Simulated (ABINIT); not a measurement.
# PbBrCl (P4/nmm): G0W0 with ABINIT, start to end, part 3 of 3

How does a plane-wave GW calculation on PbBrCl (P4/nmm) run from the first input to the gap?

ABINIT 10.8.3; LDA and many-body steps on it, plane waves. Known limits of the many-body steps: not at the basis limit; no spin-orbit coupling; coarse k mesh.

So far. Step 3 (Bands along the symmetry lines): The gap is 2.894 eV, −0.053 eV from the run before at this level. Step 4 (Empty states on the mesh, 2×2×1 mesh, 177 bands): On this mesh the gap is 3.637 eV. The earlier step found 2.947 eV, so this mesh misses an edge.

## 5. Screening, 2×2×1 mesh, 161 bands, screening to 106.1 eV

The RPA dielectric matrix is built and inverted for each q.

This step: RPA screening on LDA, plane waves, norm-conserving pseudopotentials.

The input, run.abi:

```
acell 3*1.0 Angstrom
rprim 
  4.703055000000 0.000000000000 0.000000000000
  0.000000000000 4.703055000000 0.000000000000
  0.000000000000 0.000000000000 7.902407000000
ntypat 3
znucl 82 35 17
natom 6
typat 1 1 2 2 3 3
xred 
  0.500000000000 0.000000000000 0.766938000000
  0.000000000000 0.500000000000 0.233062000000
  0.000000000000 0.500000000000 0.635174000000
  0.500000000000 0.000000000000 0.364826000000
  0.000000000000 0.000000000000 0.000000000000
  0.500000000000 0.500000000000 0.000000000000
pp_dirpath "pseudos"
pseudos "Pb.upf, Br.upf, Cl.upf"
ecut 34
ngkpt 2 2 1
nshiftk 1
shiftk 0 0 0
kptopt 1
chksymbreak 0
istwfk *1
occopt 1
irdwfk 1
optdriver 3
nband 161
ecuteps 3.9
inclvkb 2
awtr 1
symchi 1
indata_prefix "in"
outdata_prefix "out"
tmpdata_prefix "tmp"
```

Run with:

```
> OMP_NUM_THREADS=1 mpirun -n 4 abinit run.abi > log
```

Numbers of over 12 decimals in the logs are rounded to 6 here.

The program printed:

```text
.Version 10.8.3 of ABINIT. v10.8.2 released Aug 2026.

 Symmetries : space group P4/n m m (#129); Bravais tP (primitive tetrag.)
[... echo of the input left out ...]
== DATASET  1 ==================================================================
-   mpi_nproc: 4, omp_nthreads: 1 (-1 if OMP is not activated)

--- !DatasetInfo
iteration_state: {dtset: 1, }
dimensions: {natom: 6, nkpt: 3, mband: 161, nsppol: 1, nspinor: 1, nspden: 1, mpw: 11227, }
cutoff_energies: {ecut:  34.0, pawecutdg:  -1.0, }
electrons: {nelect:   9.20000000E+01, charge:   0.00000000E+00, occopt:   1.00000000E+00, tsmear:   1.00000000E-02, }

 SCREENING: Calculation of the susceptibility and dielectric matrices

 Based on a program developped by R.W. Godby, V. Olevano, G. Onida, and L. Reining.
 Incorporated in ABINIT by V. Olevano, G.-M. Rignanese, and M. Torrent.
.Using double precision arithmetic ; gwpc =  8

[... cell and pseudopotentials left out ...]
--------------------------------------------------------------------------------

 ==== K-mesh for the wavefunctions ====
 Number of points in the irreducible wedge :     3
[... list of points left out ...]
 Together with 16 symmetry operations and time-reversal symmetry
 yields     4 points in the full Brillouin Zone.

 ==== Q-mesh for the screening function ====
 Number of points in the irreducible wedge :     3
[... list of points left out ...]
 Together with 16 symmetry operations and time-reversal symmetry
 yields     4 points in the full Brillouin Zone.

 setmesh: FFT mesh size selected  =    32x   32x   54
          total number of points  =        55296

 vcoul_init : cutoff-mode = AUXILIARY_FUNCTION
 q-points for optical limit:   1
     1)      0.000010    0.000020    0.000030

- screening: taking advantage of time-reversal symmetry
- Maximum band index for partially occupied states nbvw = 46
- Remaining bands to be divided among processors   nbcw = 115
- Number of bands treated by each node ~28

 Number of electrons calculated from density =   92.0000; Expected =   92.0000
 average of density, n =  0.077996
 r_s =    1.4519
 omega_plasma =   26.9396 [eV]

 calculating chi0 at frequencies [eV] :
  1    0.000000E+00    0.000000E+00
  2    0.000000E+00    2.693962E+01

--------------------------------------------------------------------------------
  q-point number  1        q = ( 0.000000, 0.000000, 0.000000) [r.l.u.]
--------------------------------------------------------------------------------
[... chi0 elements left out ...]
 For q-point:  0.000010 0.000020 0.000030
  dielectric constant =   5.9135
  dielectric constant without local fields =   6.8124

  Average fulfillment of the sum rule on Im[epsilon] for q-point    1 :     49.03  [%]
[... wings left out ...]
  q-point number  2        q = ( 0.500000, 0.000000, 0.000000) [r.l.u.]
--------------------------------------------------------------------------------
[... chi0 elements left out ...]
  Average fulfillment of the sum rule on Im[epsilon] for q-point    2 :     52.30  [%]

 [... 1 further q-points ...]
```

Run time: 57 s. Hardware: 4 MPI ranks of Arm Neoverse V1, shared host; peak memory 1.5 GiB.

Numbers from this step:

```yaml
eps_infinity_with_local_fields_on_this_mesh_along_the_program_s_q_direction: 5.913
the_same_without_local_fields: 6.812
plasma_frequency: 26.94 eV
plane_waves_in_the_screening_matrix: 417
```

Local fields lower ε∞ by 13 %. On a Γ-centred mesh this coarse the value itself is usually too large, while a short band sum pulls it down.

## 6. Self-energy, 2×2×1 mesh, 161 bands, screening to 106.1 eV

The self-energy is evaluated for the states that the input lists, and the levels follow from it, in one-shot runs by the linearised quasiparticle equation.

This step: G0W0 on LDA, plane waves, norm-conserving pseudopotentials.

run.abi: that of step 5 with these lines changed.

```diff
@@ -27,8 +27,19 @@
 irdwfk 1
-optdriver 3
+optdriver 4
 nband 161
+gwcalctyp 0
+ecutsigx 34
+symsigma 1
+nkptgw 3
+kptgw 
+  0.5000000000 0.5000000000 0.0000000000
+  0.5000000000 0.0000000000 0.0000000000
+  0.0000000000 0.0000000000 0.0000000000
+bdgw 
+  45 48
+  45 48
+  44 49
 ecuteps 3.9
-inclvkb 2
-awtr 1
-symchi 1
+irdscr 1
+ppmodel 1
 indata_prefix "in"
```

The program printed:

```text
.Version 10.8.3 of ABINIT. v10.8.2 released Aug 2026.

 Symmetries : space group P4/n m m (#129); Bravais tP (primitive tetrag.)
[... echo of the input left out ...]
== DATASET  1 ==================================================================
-   mpi_nproc: 4, omp_nthreads: 1 (-1 if OMP is not activated)

--- !DatasetInfo
iteration_state: {dtset: 1, }
dimensions: {natom: 6, nkpt: 3, mband: 161, nsppol: 1, nspinor: 1, nspden: 1, mpw: 11227, }
cutoff_energies: {ecut:  34.0, pawecutdg:  -1.0, }
electrons: {nelect:   9.20000000E+01, charge:   0.00000000E+00, occopt:   1.00000000E+00, tsmear:   1.00000000E-02, }

 SIGMA: Calculation of the GW corrections

 Based on a program developped by R.W. Godby, V. Olevano, G. Onida, and L. Reining.
 Incorporated in ABINIT by V. Olevano, G.-M. Rignanese, and M. Torrent.
.Using double precision arithmetic ; gwpc =  8

[... cell and pseudopotentials left out ...]
--------------------------------------------------------------------------------

 ==== K-mesh for the wavefunctions ====
 Number of points in the irreducible wedge :     3
[... list of points left out ...]
 Together with 16 symmetry operations and time-reversal symmetry
 yields     4 points in the full Brillouin Zone.

 ==== Q-mesh for screening function ====
 Number of points in the irreducible wedge :     3
[... list of points left out ...]
 Together with 16 symmetry operations and time-reversal symmetry
 yields     4 points in the full Brillouin Zone.

 vcoul_init : cutoff-mode = AUXILIARY_FUNCTION
 q-points for optical limit:   1
     1)      0.000010    0.000020    0.000030
 setmesh: FFT mesh size selected  =    48x   48x   80
          total number of points  =       184320

 Number of electrons calculated from density =   92.0000; Expected =   92.0000
 average of density, n =  0.077996
 r_s =    1.4519
 omega_plasma =   26.9396 [eV]

 === KS Band Gaps ===
  >>>> For spin  1
   Minimum direct gap =   3.7480 [eV], located at k-point      :   0.5000  0.0000  0.0000
   Fundamental gap    =   3.6374 [eV], Top of valence bands at :   0.5000  0.5000  0.0000
                                       Bottom of conduction at :   0.5000  0.0000  0.0000
 SIGMA fundamental parameters:
 PLASMON POLE MODEL  1
 number of plane-waves for SigmaX                11227
 number of plane-waves for SigmaC and W            417
 number of plane-waves for wavefunctions         11227
 number of bands                                   161
 number of independent spin polarizations            1
 number of spinorial components                      1
 number of k-points in IBZ                           3
 number of q-points in IBZ                           3
 number of symmetry operations                      16
 number of k-points in BZ                            4
 number of q-points in BZ                            4
 number of frequencies for dSigma/dE                 9
 frequency step for dSigma/dE [eV]                0.25
 number of omega for Sigma on real axis              0
 max omega for Sigma on real axis  [eV]           0.00
 zcut for avoiding poles [eV]                     0.10

 EPSILON^-1 parameters (SCR file):
 dimension of the eps^-1 matrix on file            417
 dimension of the eps^-1 matrix used               417
 number of plane-waves for wavefunctions         11227
 number of bands                                   161
 number of q-points in IBZ                           3
 number of frequencies                               2
 number of real frequencies                          1
 number of imag frequencies                          1

 matrix elements of self-energy operator (all in [eV])

 Perturbative Calculation

--- !SelfEnergy_ee
iteration_state: {dtset: 1, }
kpoint     : [   0.500,    0.500,    0.000, ]
spin       : 1
KS_gap     :    4.315
QP_gap     :    6.150
Delta_QP_KS:    1.835
data: !SigmaeeData |
     Band     E0 <VxcDFT>   SigX SigC(E0)      Z dSigC/dE  Sig(E)    E-E0       E
       45   2.474 -15.003 -19.261   3.158   0.790  -0.266 -15.872  -0.869   1.605
       46   2.474 -15.003 -19.261   3.158   0.790  -0.266 -15.872  -0.869   1.605
       47   6.790 -12.424  -8.155  -3.087   0.816  -0.226 -11.459   0.965   7.755
       48   6.790 -12.424  -8.155  -3.087   0.816  -0.226 -11.459   0.965   7.755

--- !SelfEnergy_ee
iteration_state: {dtset: 1, }
kpoint     : [   0.500,    0.000,    0.000, ]
spin       : 1
KS_gap     :    3.748
QP_gap     :    5.418
Delta_QP_KS:    1.670
data: !SigmaeeData |
     Band     E0 <VxcDFT>   SigX SigC(E0)      Z dSigC/dE  Sig(E)    E-E0       E
       45   2.364 -14.808 -18.880   3.105   0.788  -0.270 -15.569  -0.761   1.603
       46   2.364 -14.808 -18.880   3.105   0.788  -0.270 -15.569  -0.761   1.603
       47   6.112 -11.641  -7.504  -3.023   0.817  -0.225 -10.732   0.909   7.021
       48   6.112 -11.641  -7.504  -3.023   0.817  -0.225 -10.732   0.909   7.021

--- !SelfEnergy_ee
iteration_state: {dtset: 1, }
kpoint     : [   0.000,    0.000,    0.000, ]
spin       : 1
KS_gap     :    4.347
QP_gap     :    6.138
Delta_QP_KS:    1.791
data: !SigmaeeData |
     Band     E0 <VxcDFT>   SigX SigC(E0)      Z dSigC/dE  Sig(E)    E-E0       E
       44   2.048 -14.201 -18.587   3.142   0.790  -0.266 -15.184  -0.983   1.065
       45   2.048 -14.201 -18.587   3.142   0.790  -0.266 -15.184  -0.983   1.065
       46   2.063 -14.126 -18.026   2.851   0.796  -0.256 -14.961  -0.835   1.228
       47   6.410 -11.912  -7.579  -3.166   0.819  -0.221 -10.957   0.955   7.366
       48   6.504 -12.003  -7.677  -3.066   0.816  -0.225 -10.975   1.029   7.532
       49   6.504 -12.003  -7.677  -3.066   0.816  -0.225 -10.975   1.029   7.532

 New Fermi energy :        1.599215E-01 Ha ,    4.351685E+00 eV

 === QP Band Gaps ===
  >>>> For spin  1
   Minimum direct gap =   5.4181 [eV], located at k-point      :   0.5000  0.0000  0.0000
   Fundamental gap    =   5.4160 [eV], Top of valence bands at :   0.5000  0.5000  0.0000
                                       Bottom of conduction at :   0.5000  0.0000  0.0000

== END DATASET(S) ==============================================================
================================================================================

 -outvars: echo values of variables after computation  --------
           etotal      0.0000000000E+00
            nband         161
             nkpt           3
          spgroup         129
 [... the other variables as echoed above ...]

 Calculation completed.
```

The job ended after 22 s (4 MPI ranks; peak memory 1.1 GiB; 87 s of CPU time).

Numbers from this step:

- G0W0 gap on the points computed: 5.416 eV
- starting gap on the mesh: 3.637 eV
- k of the valence top: 0.5, 0.5, 0
- k of the conduction bottom: 0.5, 0, 0
- Z at the valence top: 0.79
- Z at the conduction bottom: 0.817
- least direct G0W0 gap on the computed points: 5.418 eV

The gap on the mesh goes from 3.64 eV to 5.42 eV, a correction of +1.78 eV. The start differs from the 2.95 eV found before because the two sample other k points.

Limits: finite bands, cutoff and mesh; no spin-orbit coupling; coarse k mesh. v1 is the top filled band, c1 the lowest empty one. Levels before and after the correction, in eV, zero at the valence-band top of each column:

|  | conduction bottom | valence top |
| --- | --- | --- |
| Kohn-Sham | 3.64 | 0.00 |
| G0W0 | 5.42 | 0.00 |

|  | level | energy (eV) |
| --- | --- | --- |
| Kohn-Sham | (0.5 0.5 0) v2-v1 | 0.000 |
| Kohn-Sham | (0.5 0.5 0) c1-c2 | 4.315 |
| Kohn-Sham | (0.5 0 0) v2-v1 | -0.110 |
| Kohn-Sham | (0.5 0 0) c1-c2 | 3.637 |
| G0W0 | (0.5 0.5 0) v2-v1 | 0.000 |
| G0W0 | (0.5 0.5 0) c1-c2 | 6.150 |
| G0W0 | (0.5 0 0) v2-v1 | -0.002 |
| G0W0 | (0.5 0 0) c1-c2 | 5.416 |

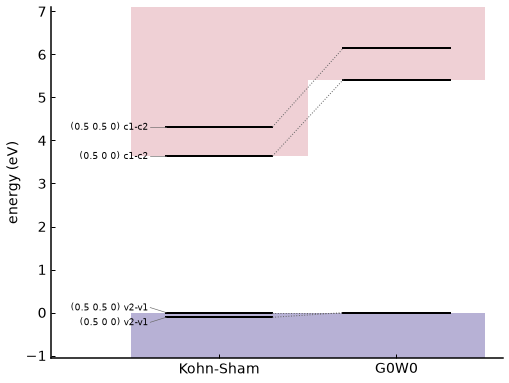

Levels before and after the correction. Shaded: valence and conduction bands.

## 7. Where the time went

Times are wall times on the hardware named with each run, good to a factor of about two.

| step | time | share | memory (GiB) |
| --- | --- | --- | --- |
| ground state | 2.6 min | 27 % | 0.56 |
| bands along the symmetry lines | 3.9 min | 42 % | 1.0 |
| empty states on the mesh | 96 s | 17 % | 0.41 |
| screening | 57 s | 10 % | 1.5 |
| self-energy | 22 s | 4 % | 1.1 |

## 8. Summary of results

- LDA gap: 2.89 eV, indirect
- G0W0 gap on the mesh: 5.42 eV
- G0W0 gap over the zone (rigid shift): 4.67 eV
- GW settings: 2×2×1 mesh, 161 bands, screening to 106.1 eV, Godby-Needs plasmon pole
- known limits: not at the basis limit; no spin-orbit coupling; coarse k mesh

**Reading.** G0W0 moves the gap on the mesh from 3.64 eV to 5.42 eV (+1.78 eV), with Z of 0.79 and 0.82 at the edges. The mesh misses the band edges by 0.74 eV in all; a rigid shift gives 4.67 eV for the zone. Local fields lower the RPA ε∞ on this mesh from 6.81 to 5.91; a Γ-centred mesh this coarse tends to raise both, most where the direct gap is narrow, while a short band sum lowers them. The dearest step here is «bands along the symmetry lines». Bands and cutoff are finite, so the gap is not at the basis limit. The miss can reach some tenths of an eV and take either sign; the mesh is an error of its own. A denser mesh or path gives a starting gap of 2.89 eV: the GW mesh misses a band edge, so its gaps are not the fundamental one. The 2×2×1 mesh is coarse for this cell, which bears on the long-range parts of exchange and screening. Where an edge is built on 6p states of lead, bismuth or thallium, scalar-relativistic gaps usually stand too wide, by a few tenths to over one eV. The many-body steps are scalar-relativistic: spin-orbit coupling is not in them.

[Paths, hosts, dates, memory and timing lines, banners, echoed tables and standing remarks are left out of the program output.]

[Logs are printed without paths, hosts, clocks, repeated set-up lines and the standing remarks that a program may print on its own settings, such as how far it seeks lower states.]

[Runs of the session that timed out or met a known fault of the program may be left out.]

[Hosts, paths, dates, database ids (printed as entryN), source tags and the programs' standing remarks are cut or masked in the printed files.]

[G0W0 gaps are taken among the corrected bands and points alone; a level outside them can change the order at an edge.]

[Where the unnamed code stands beside ABINIT at settings called matched, ABINIT's density can come from a denser mesh and the files from another edition; pairs whose starting gaps differed by over 0.03 eV were left out, so agreement reads better than it is.]
